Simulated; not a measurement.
# MgMnGe: which moments are parallel?

MgMnGe (space group P4/nmm, No. 129). Collinear spins, PBE. Arrows show the moments; their direction in space is only a way to draw them. Other atoms are drawn small. Thin lines mark a cell that repeats in the calculation.

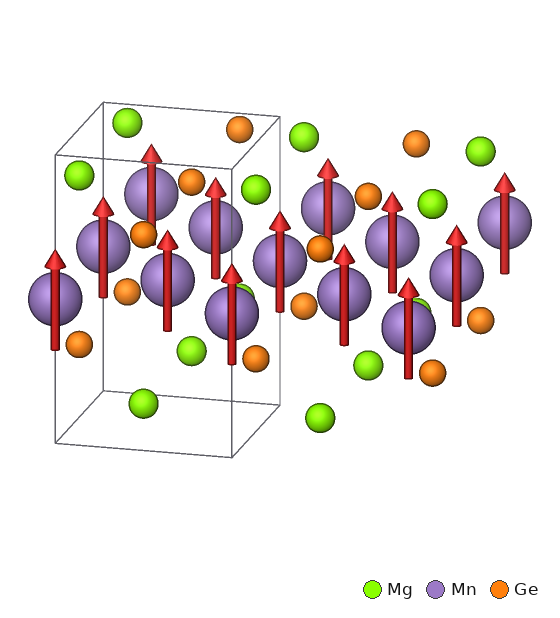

The Mn atoms carry 2.46 μB each, as the program attributes them to the atoms. All Mn moments point the same way: the order is ferromagnetic. Whether this order is the lowest in energy takes runs of other orders to tell.

The run (SCF, PBE, spin-polarised, MgMnGe, 6 atoms, k-mesh 12×12×8, cutoff 420 eV) took 12 s on 4 threads of Intel Xeon 6975P-C (Granite Rapids), shared host.
